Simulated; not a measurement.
# Mode Grüneisen parameters of KBr

KBr (space group Fm3̄m, No. 225), with a = 6.372 Å. Phonons computed with LDA by linear response on a 4 × 4 × 4 mesh of wavevectors (a plane-wave cutoff of 420 eV and 8 × 8 × 8 k-points).

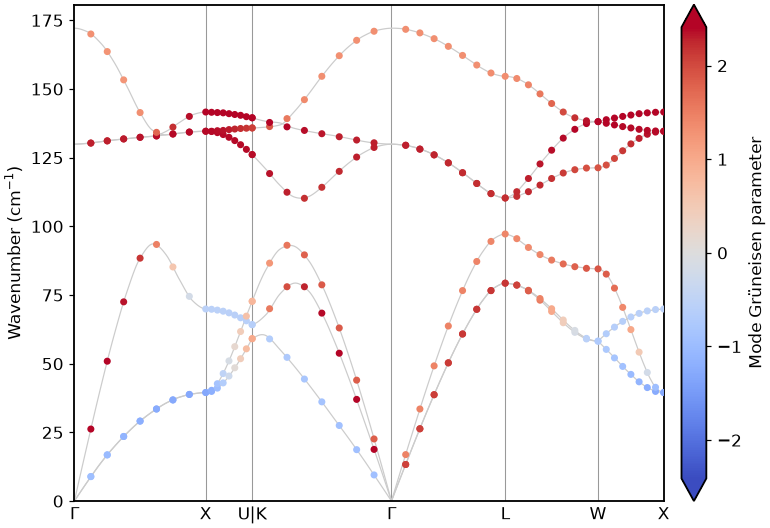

The Grüneisen parameter of a mode, −d ln ω / d ln V, tells how its frequency responds to a change of volume; here it comes from phonons at 98.5 and 101.5 % of the volume. Apart from Γ itself it runs on this path from −1.31 (between X and Γ, about 12 % of the way from X, 38.8 cm⁻¹) to 2.44 (between Γ and K, about 25 % of the way from Γ, 37.0 cm⁻¹). 23 % of the points are negative: these modes stiffen as the crystal expands, and where they dominate, at low temperature, they can make it contract on heating.

Cost of the run (DFPT phonons, LDA, KBr, 2 atoms, k-mesh 8×8×8, cutoff 420 eV, q-mesh 4×4×4): 81 s of wall time on 4 threads of Intel Xeon Platinum 8375C at 2.90GHz (Ice Lake), shared host.
